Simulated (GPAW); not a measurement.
# Core-hole calculation of the Ti K edge in BaTiO3 (P4mm)

Aim: the near-edge shape at the Ti K edge of BaTiO3 (P4mm), and what the core hole does to it.

Calculated with GPAW 26.7.0; X-ray absorption from dipole matrix elements to empty bands, plane-wave PAW LDA+U.

An experiment to compare with: “Dielectric response of BaTiO3 electronic states under AC fields via microsecond time-resolved X-ray absorption spectroscopy” (2021, arxiv:2101.12483). The Ti K-edge X-ray absorption of an epitaxial barium titanate film was recorded with microsecond time resolution while a triangular AC voltage was applied. Changes in the pre-edge, shoulder and main-peak intensities were followed and compared with reference powders and multiple-scattering simulations. It reports Ti K-edge features by XANES, partial fluorescence yield on 650 nm epitaxial PLD film and standard powder; hump nearly flat in the film; the values are set beside the results at the end.

This is a report of a sequence of runs, with most program output left out.

The database entry behind the starting cell differs from later determinations by our own check (c/a about 0.6 % short), so it need not match the best structure at ambient conditions.

## (1) The structure

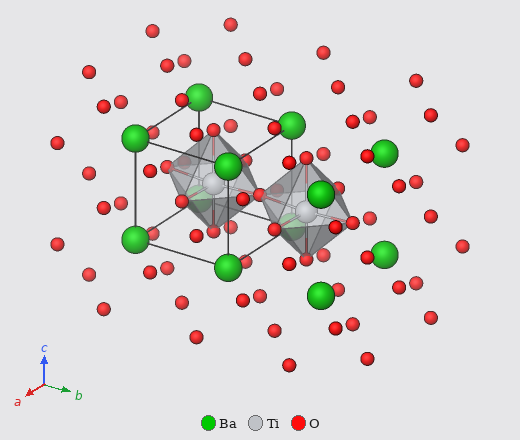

Start, viewed from a free direction; barium green, titanium light grey, oxygen red. 1×2×1 cells are drawn. Some periodic images of atoms are drawn too.

Structure file:

```cif
data_structure
_symmetry_space_group_name_H-M 'P4mm'
_symmetry_Int_Tables_number 99
_cell_length_a 3.9998
_cell_length_b 3.9998
_cell_length_c 4.0180
_cell_angle_alpha 90.000
_cell_angle_beta 90.000
_cell_angle_gamma 90.000
_cell_volume 64.28
loop_
_atom_site_label
_atom_site_type_symbol
_atom_site_symmetry_multiplicity
_atom_site_Wyckoff_symbol
_atom_site_fract_x
_atom_site_fract_y
_atom_site_fract_z
_atom_site_occupancy
Ba1 Ba 1 a 0.00000 0.00000 0.00000 1
Ti1 Ti 1 b 0.50000 0.50000 0.49000 1
O1 O 2 c 0.00000 0.50000 0.51700 1
O2 O 1 b 0.50000 0.50000 0.01900 1
```

## (2) The field without a hole

A plain self-consistent run shows whether there is a gap, which decides the set-up of the core-hole run.

scf.py reads:

```python
import numpy as np
from ase import Atoms
from ase.parallel import parprint, paropen
from gpaw import GPAW, PW, FermiDirac, Mixer, MixerDif, setup_paths
from gpaw.test import gen
setup_paths.insert(0, '.')
gen('Ti', name='nch1s', xcname='LDA', corehole=(1, 0, 0), write_xml=True)
from gpaw.mpi import world
world.barrier()

atoms = Atoms('BaTiO3',
    cell=[[3.9998, 0, 0],
     [0, 3.9998, 0],
     [0, 0, 4.018]],
    scaled_positions=[[0, 0, 0],
     [0.5, 0.5, 0.49],
     [0, 0.5, 0.517],
     [0.5, 0, 0.517],
     [0.5, 0.5, 0.019]],
    pbc=True)
atoms.calc = calc = GPAW(legacy_gpaw=True, mode=PW(500, force_complex_dtype=True), xc='LDA', setups={'Ti': ':d,2', 1: 'nch1s:d,2'},
    kpts={'size': (6, 6, 6), 'gamma': True}, occupations=FermiDirac(0.05),
    charge=0, mixer=Mixer(0.05, 8, 50), maxiter=150,
    convergence={'density': 0.0001, 'eigenstates': 1e-6}, txt='scf.txt')
energy = atoms.get_potential_energy() + calc.get_reference_energy()
ef = calc.get_fermi_level()
out = dict(energy=energy, fermi=ef, forces=atoms.get_forces().tolist())
parprint(f'all-electron energy {energy:.4f} eV, Fermi level {ef:.4f} eV')
ev = np.array([[calc.get_eigenvalues(k, s) for k in range(len(calc.get_ibz_k_points()))] for s in range(calc.get_number_of_spins())])
out['homo'], out['lumo'], out['counts'] = ev[ev < ef].max(), ev[ev > ef].min(), sorted(set((ev < ef).sum((0, 2)).tolist()))
out['filled'] = (ev[:, 0] < ef).sum(1).tolist()
import json
with paropen('out.json', 'w') as f:
    json.dump(out, f)
```

Launch:

```bash
> OMP_NUM_THREADS=1 mpirun -n 4 gpaw python scf.py
```

The job ended after 12 s (4 MPI ranks of Intel Xeon Platinum 8488C (Sapphire Rapids), shared host; peak memory 0.2 GiB; 45 s of CPU time).

The mesh shows a gap of 1.98 eV, so the hole is first treated in a charged cell, without the excited electron.

## (3) Spectrum without a core hole, Ti atom 2

This cheap baseline ignores the attraction of the hole: it shows the absorber's empty states as they are in the ground state. The data set with a hole of occupation 0 only carries the core orbital.

The absorber has 1 O at 1.89 Å, 4 O at 2.00 Å and 1 O at 2.13 Å (distorted octahedral, site symmetry 4mm).

xas.py reads:

```python
import numpy as np
from ase import Atoms
from ase.parallel import parprint, paropen
from gpaw import GPAW, PW, FermiDirac, Mixer, MixerDif, setup_paths
from gpaw.test import gen
setup_paths.insert(0, '.')
gen('Ti', name='nch1s', xcname='LDA', corehole=(1, 0, 0), write_xml=True)
from gpaw.mpi import world
world.barrier()

atoms = Atoms('BaTiO3',
    cell=[[3.9998, 0, 0],
     [0, 3.9998, 0],
     [0, 0, 4.018]],
    scaled_positions=[[0, 0, 0],
     [0.5, 0.5, 0.49],
     [0, 0.5, 0.517],
     [0.5, 0, 0.517],
     [0.5, 0.5, 0.019]],
    pbc=True)
atoms.calc = calc = GPAW(legacy_gpaw=True, mode=PW(500, force_complex_dtype=True), xc='LDA', setups={'Ti': ':d,2', 1: 'nch1s:d,2'},
    kpts={'size': (6, 6, 6), 'gamma': True}, occupations=FermiDirac(0.02),
    charge=0, mixer=Mixer(0.05, 8, 50), maxiter=150,
    convergence={'density': 0.0001, 'eigenstates': 1e-6}, txt='scf.txt')
energy = atoms.get_potential_energy() + calc.get_reference_energy()
ef = calc.get_fermi_level()
out = dict(energy=energy, fermi=ef, forces=atoms.get_forces().tolist())
parprint(f'all-electron energy {energy:.4f} eV, Fermi level {ef:.4f} eV')
ev = np.array([[calc.get_eigenvalues(k, s) for k in range(len(calc.get_ibz_k_points()))] for s in range(calc.get_number_of_spins())])
out['homo'], out['lumo'], out['counts'] = ev[ev < ef].max(), ev[ev > ef].min(), sorted(set((ev < ef).sum((0, 2)).tolist()))
out['filled'] = (ev[:, 0] < ef).sum(1).tolist()

from ase.units import Ha
from gpaw.xas import dipole_matrix_elements
nb = int(calc.get_number_of_electrons() / 2) + 47
top, nb = nb, nb + 8 + nb // 12
nscf = calc.fixed_density(kpts={'size': (6, 6, 6), 'gamma': True}, nbands=nb,
    convergence={'bands': top, 'eigenstates': 5e-3}, maxiter=60, txt='nscf.txt')
cell = atoms.cell.array
ops = [cell.T @ U.T @ np.linalg.inv(cell.T) for U in nscf.wfs.kd.symmetry.op_scc]
filled = [20]  # bands filled in the ground state, by spin
E = np.arange(-25, 34, 0.1)
fwhm = np.interp(E, [4, 25], [0.94, 3.5])
Y, X, zero, highest = 0, 0, 1e9, 1e9
for spin in range(nscf.get_number_of_spins()):
    wfs = nscf.wfs
    mine = wfs.bd.get_slice()  # this rank's bands
    A = dipole_matrix_elements(wfs.setups[1])
    eps = np.zeros((wfs.kd.nibzkpts, nb))
    d = np.zeros((3, A.shape[1], wfs.kd.nibzkpts, nb), complex)
    for kpt in wfs.kpt_u:
        if kpt.s == spin and 1 in kpt.P_ani:
            eps[kpt.k, mine] = kpt.eps_n * Ha
            d[:, :, kpt.k, mine] = (kpt.weight * wfs.nspins / 2) ** 0.5 * np.inner(A, kpt.P_ani[1])
    world.sum(eps)
    world.sum(d)
    T = np.einsum('amkn,bmkn->abkn', d, d.conj()).real
    T = sum(np.einsum('ai,ijkn,bj->abkn', R, T, R) for R in ops) / len(ops)
    empty = np.ones_like(eps, bool) & (np.arange(nb) >= filled[spin])
    zero, highest = min(zero, eps[empty].min()), min(highest, eps[:, top - 1].min())
    lines = [(eps, T, empty)] if spin == 0 else lines + [(eps, T, empty)]
for eps, T, empty in lines:
    f = np.einsum('aakn->akn', T).reshape(3, -1)
    x = eps.ravel() - zero
    w = np.interp(x, E, fwhm) / 2.35482
    g = np.exp(-0.5 * ((E[:, None] - x) / w) ** 2) / (w * (2 * np.pi) ** 0.5)
    Y = Y + (f * empty.ravel()) @ g.T
    X = X + (f * ~empty.ravel()) @ g.T
out.update(E=E.round(2).tolist(), xas=Y.tolist(), xes=X.tolist(), zero=zero, valid=highest - zero, nk=len(eps), nb=nb)
for i in range(0, len(E), 10):
    parprint(f'{E[i]:7.2f}', *(f'{v:10.3e}' for v in Y[:, i]))
import json
with paropen('out.json', 'w') as f:
    json.dump(out, f)
```

Launch:

```bash
> OMP_NUM_THREADS=1 mpirun -n 4 gpaw python xas.py
```

Elapsed: 22 s, on 4 MPI ranks; peak memory 0.26 GiB; 86 s of CPU time.

The Ti K spectrum, Ti atom 2, no core hole (energy from the lowest empty level; intensity scaled to a mean of 1 over the first 20 eV; polarised curves are means over the symmetry-equivalent atoms):

| E (eV) | isotropic | ε ⊥ c | ε ∥ c |
| --- | --- | --- | --- |
| -2.0 | 0.00 | 0.00 | 0.00 |
| -0.5 | 0.00 | 0.00 | 0.00 |
| 1.0 | 0.04 | 0.04 | 0.04 |
| 2.5 | 0.18 | 0.13 | 0.27 |
| 4.0 | 0.41 | 0.35 | 0.54 |
| 5.5 | 0.31 | 0.28 | 0.37 |
| 7.0 | 0.15 | 0.16 | 0.13 |
| 8.5 | 0.11 | 0.11 | 0.10 |
| 10.0 | 0.26 | 0.26 | 0.26 |
| 11.5 | 1.49 | 1.45 | 1.58 |
| 13.0 | 2.15 | 2.13 | 2.21 |
| 14.5 | 1.97 | 2.00 | 1.93 |
| 16.0 | 1.81 | 1.81 | 1.79 |
| 17.5 | 2.05 | 2.09 | 1.98 |
| 19.0 | 2.03 | 2.09 | 1.92 |
| 20.5 | 1.71 | 1.76 | 1.60 |
| 22.0 | 1.83 | 1.87 | 1.75 |
| 23.5 | 2.01 | 2.04 | 1.94 |
| 25.0 | 2.11 | 2.14 | 2.03 |
| 26.5 | 2.06 | 2.11 | 1.97 |
| 28.0 | 1.67 | 1.71 | 1.59 |
| 29.5 | 1.41 | 1.44 | 1.35 |
| 31.0 | 1.39 | 1.42 | 1.33 |

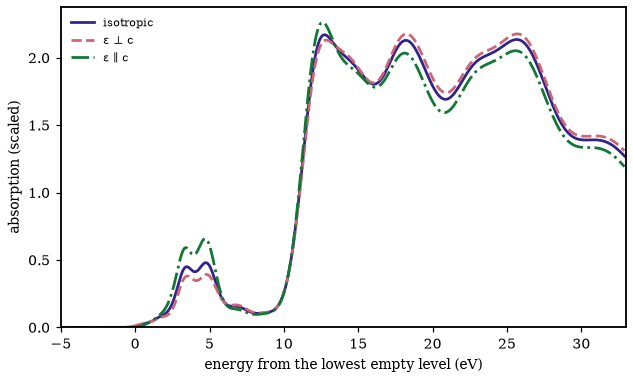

The Ti K edge, Ti atom 2, no core hole: main maxima at 12.7, 18.2 and 25.7 eV.

Main maxima below 30 eV (height): 4.8 eV (0.48), 12.7 eV (2.17), 18.2 eV (2.13) and 25.7 eV (2.14). A K edge sees empty p states. The weak features of the first eV are p character mixed into the empty d bands; the main 4p edge lies above them.

The same matrix elements for filled bands give the Ti K emission of Ti atom 2 (ground-state approximation; energy from the lowest empty level, largest value 1):

| E (eV) | emission |
| --- | --- |
| -24.0 | 0.00 |
| -22.5 | 0.00 |
| -21.0 | 0.00 |
| -19.5 | 0.01 |
| -18.0 | 0.80 |
| -16.5 | 0.00 |
| -15.0 | 0.00 |
| -13.5 | 0.00 |
| -12.0 | 0.02 |
| -10.5 | 0.00 |
| -9.0 | 0.00 |
| -7.5 | 0.00 |
| -6.0 | 0.24 |
| -4.5 | 0.83 |
| -3.0 | 0.20 |
| -1.5 | 0.00 |
| 0.0 | 0.00 |
| 1.5 | 0.00 |
| 3.0 | 0.00 |

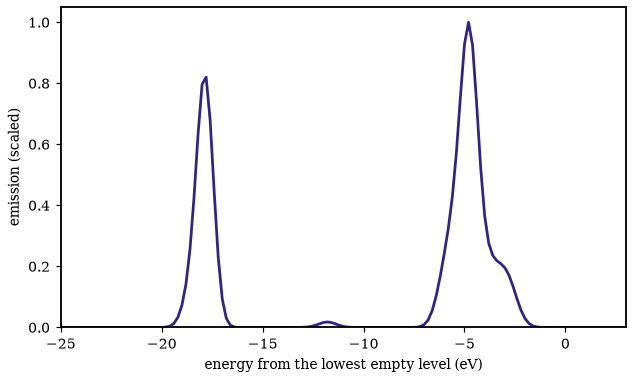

X-ray emission from the filled bands.

Emission maxima: -17.8 eV (0.82) and -4.8 eV (1.00).

## (4) Reference energy of the supercell

The photon energy needs a difference of total energies, so the cell and mesh of the coming hole run are first run without a hole.

Changes to scf.py since step 2:

```diff
@@ -10,14 +10,19 @@
 
-atoms = Atoms('BaTiO3',
-    cell=[[3.9998, 0, 0],
-     [0, 3.9998, 0],
-     [0, 0, 4.018]],
+atoms = Atoms('Ba2Ti2O6',
+    cell=[[-3.9998, 3.9998, 0],
+     [-3.9998, -3.9998, 0],
+     [3.9998, 0, 4.018]],
     scaled_positions=[[0, 0, 0],
-     [0.5, 0.5, 0.49],
-     [0, 0.5, 0.517],
-     [0.5, 0, 0.517],
-     [0.5, 0.5, 0.019]],
+     [0.5, 0.5, 0],
+     [0.245, 0.745, 0.49],
+     [0.745, 0.245, 0.49],
+     [0.5085, 0.0085, 0.517],
+     [0.0085, 0.5085, 0.517],
+     [0.0085, 0.0085, 0.517],
+     [0.5085, 0.5085, 0.517],
+     [0.0095, 0.5095, 0.019],
+     [0.5095, 0.0095, 0.019]],
     pbc=True)
-atoms.calc = calc = GPAW(legacy_gpaw=True, mode=PW(500, force_complex_dtype=True), xc='LDA', setups={'Ti': ':d,2', 1: 'nch1s:d,2'},
-    kpts={'size': (6, 6, 6), 'gamma': True}, occupations=FermiDirac(0.05),
+atoms.calc = calc = GPAW(legacy_gpaw=True, mode=PW(500, force_complex_dtype=True), xc='LDA', setups={'Ti': ':d,2', 2: 'nch1s:d,2'},
+    kpts={'size': (5, 5, 5), 'gamma': True}, occupations=FermiDirac(0.02),
     charge=0, mixer=Mixer(0.05, 8, 50), maxiter=150,
```

Launch:

```bash
> OMP_NUM_THREADS=1 mpirun -n 4 gpaw python scf.py
```

Elapsed: 32 s, on 4 MPI ranks; peak memory 0.27 GiB; 2.1 min of CPU time.

Reference energy: -500812.931 eV with the cores included.

## (5) Spectrum with FCH, Ti atom 2

The holes are 5.7 Å apart. In GPAW the data set carries the hole's charge, so charge=0 means a charged cell and charge=-1 a neutral one. The excited electron is left out and a uniform background balances the charge. After the field has converged, empty bands are computed with the density fixed and the dipole matrix elements are summed.

Changes to xas.py since step 3:

```diff
@@ -6,3 +6,3 @@
 setup_paths.insert(0, '.')
-gen('Ti', name='nch1s', xcname='LDA', corehole=(1, 0, 0), write_xml=True)
+gen('Ti', name='fch1s', xcname='LDA', corehole=(1, 0, 1), write_xml=True)
 from gpaw.mpi import world
@@ -10,14 +10,19 @@
 
-atoms = Atoms('BaTiO3',
-    cell=[[3.9998, 0, 0],
-     [0, 3.9998, 0],
-     [0, 0, 4.018]],
+atoms = Atoms('Ba2Ti2O6',
+    cell=[[-3.9998, 3.9998, 0],
+     [-3.9998, -3.9998, 0],
+     [3.9998, 0, 4.018]],
     scaled_positions=[[0, 0, 0],
-     [0.5, 0.5, 0.49],
-     [0, 0.5, 0.517],
-     [0.5, 0, 0.517],
-     [0.5, 0.5, 0.019]],
+     [0.5, 0.5, 0],
+     [0.245, 0.745, 0.49],
+     [0.745, 0.245, 0.49],
+     [0.5085, 0.0085, 0.517],
+     [0.0085, 0.5085, 0.517],
+     [0.0085, 0.0085, 0.517],
+     [0.5085, 0.5085, 0.517],
+     [0.0095, 0.5095, 0.019],
+     [0.5095, 0.0095, 0.019]],
     pbc=True)
-atoms.calc = calc = GPAW(legacy_gpaw=True, mode=PW(500, force_complex_dtype=True), xc='LDA', setups={'Ti': ':d,2', 1: 'nch1s:d,2'},
-    kpts={'size': (6, 6, 6), 'gamma': True}, occupations=FermiDirac(0.02),
+atoms.calc = calc = GPAW(legacy_gpaw=True, mode=PW(500, force_complex_dtype=True), xc='LDA', setups={'Ti': ':d,2', 2: 'fch1s:d,2'},
+    kpts={'size': (5, 5, 5), 'gamma': True}, occupations=FermiDirac(0.02),
     charge=0, mixer=Mixer(0.05, 8, 50), maxiter=150,
@@ -34,3 +39,3 @@
 from gpaw.xas import dipole_matrix_elements
-nb = int(calc.get_number_of_electrons() / 2) + 47
+nb = int(calc.get_number_of_electrons() / 2) + 90
 top, nb = nb, nb + 8 + nb // 12
@@ -40,4 +45,4 @@
 ops = [cell.T @ U.T @ np.linalg.inv(cell.T) for U in nscf.wfs.kd.symmetry.op_scc]
-filled = [20]  # bands filled in the ground state, by spin
-E = np.arange(-25, 34, 0.1)
+filled = [40]  # bands filled in the ground state, by spin
+E = np.arange(-6, 34, 0.1)
 fwhm = np.interp(E, [4, 25], [0.94, 3.5])
@@ -47,3 +52,3 @@
     mine = wfs.bd.get_slice()  # this rank's bands
-    A = dipole_matrix_elements(wfs.setups[1])
+    A = dipole_matrix_elements(wfs.setups[2])
     eps = np.zeros((wfs.kd.nibzkpts, nb))
@@ -51,5 +56,5 @@
     for kpt in wfs.kpt_u:
-        if kpt.s == spin and 1 in kpt.P_ani:
+        if kpt.s == spin and 2 in kpt.P_ani:
             eps[kpt.k, mine] = kpt.eps_n * Ha
-            d[:, :, kpt.k, mine] = (kpt.weight * wfs.nspins / 2) ** 0.5 * np.inner(A, kpt.P_ani[1])
+            d[:, :, kpt.k, mine] = (kpt.weight * wfs.nspins / 2) ** 0.5 * np.inner(A, kpt.P_ani[2])
     world.sum(eps)
```

Launch:

```bash
> OMP_NUM_THREADS=1 mpirun -n 4 gpaw python xas.py
```

The job ended after 95 s (4 MPI ranks; peak memory 0.47 GiB; 6.3 min of CPU time).

The Ti K spectrum, Ti atom 2, full core hole (charged cell) (energy from the lowest empty level; intensity scaled to a mean of 1 over the first 20 eV; polarised curves are means over the symmetry-equivalent atoms):

| E (eV) | isotropic | ε ⊥ c | ε ∥ c |
| --- | --- | --- | --- |
| -2.0 | 0.00 | 0.00 | 0.00 |
| -0.5 | 0.00 | 0.00 | 0.00 |
| 1.0 | 0.01 | 0.01 | 0.01 |
| 2.5 | 0.24 | 0.12 | 0.48 |
| 4.0 | 0.03 | 0.03 | 0.04 |
| 5.5 | 0.58 | 0.55 | 0.65 |
| 7.0 | 0.17 | 0.18 | 0.15 |
| 8.5 | 0.20 | 0.21 | 0.19 |
| 10.0 | 0.16 | 0.16 | 0.16 |
| 11.5 | 0.47 | 0.46 | 0.50 |
| 13.0 | 2.03 | 1.95 | 2.19 |
| 14.5 | 2.64 | 2.65 | 2.62 |
| 16.0 | 2.32 | 2.36 | 2.23 |
| 17.5 | 1.97 | 2.00 | 1.90 |
| 19.0 | 2.22 | 2.27 | 2.12 |
| 20.5 | 2.09 | 2.15 | 1.98 |
| 22.0 | 1.75 | 1.80 | 1.66 |
| 23.5 | 1.81 | 1.85 | 1.75 |
| 25.0 | 2.00 | 2.03 | 1.93 |
| 26.5 | 2.06 | 2.09 | 1.99 |
| 28.0 | 1.84 | 1.87 | 1.76 |
| 29.5 | 1.44 | 1.47 | 1.38 |
| 31.0 | 1.24 | 1.26 | 1.21 |

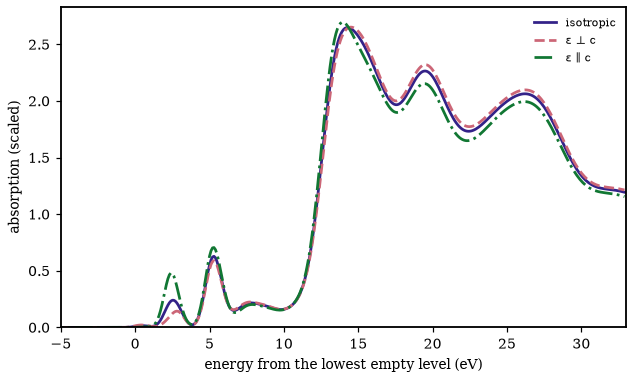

The Ti K edge, Ti atom 2, full core hole (charged cell): main maxima at 14.3, 19.5 and 26.2 eV.

Main maxima below 30 eV (height): 2.5 eV (0.24), 5.3 eV (0.63), 7.8 eV (0.22), 14.3 eV (2.65), 19.5 eV (2.26) and 26.2 eV (2.06). A K edge sees empty p states. The first eV above the zero hold little dipole weight, as the lowest empty bands are of d character; the main edge, of 4p character, rises through 0.6 near 12 eV above the zero.

The hole costs E(hole) − E(ground) = 4963.58 eV, and the lowest empty level of the hole cell on the spectrum's mesh lies at 7.80 eV, which puts the zero at 4971.38 eV. One term is added: -22.68 eV, since the hole is spin-paired here and a spin-polarised one costs that much less in the free atom (computed apart). The photon energy is then 4948.70 eV. The tabulated edge of the element is 4966 eV. The functional and the charged cell's background leave an error in such absolute values: in the free atom LDA prices this hole 13.2 eV below PBE (computed apart), and PBE is itself good to a few eV.

[end of part 1 of 2]

[Logs are printed without paths, hosts, clocks, repeated set-up lines and the standing remarks that a program may print on its own settings, such as how far it seeks lower states.]

[Hosts, paths, dates, database ids (printed as entryN), source tags and the programs' standing remarks are cut or masked in the printed files.]

[Lists of maxima count a maximum above −3 eV only where it reaches 4 % of the highest in the window and stands out from its surroundings by 2 % of it (1.5 % where it reaches 55 %); shoulders and weaker maxima are passed over, and of the rest the first, up to two pre-edge ones and the few strongest are named.]

[This study's Quantum ESPRESSO runs used version 7.5.]
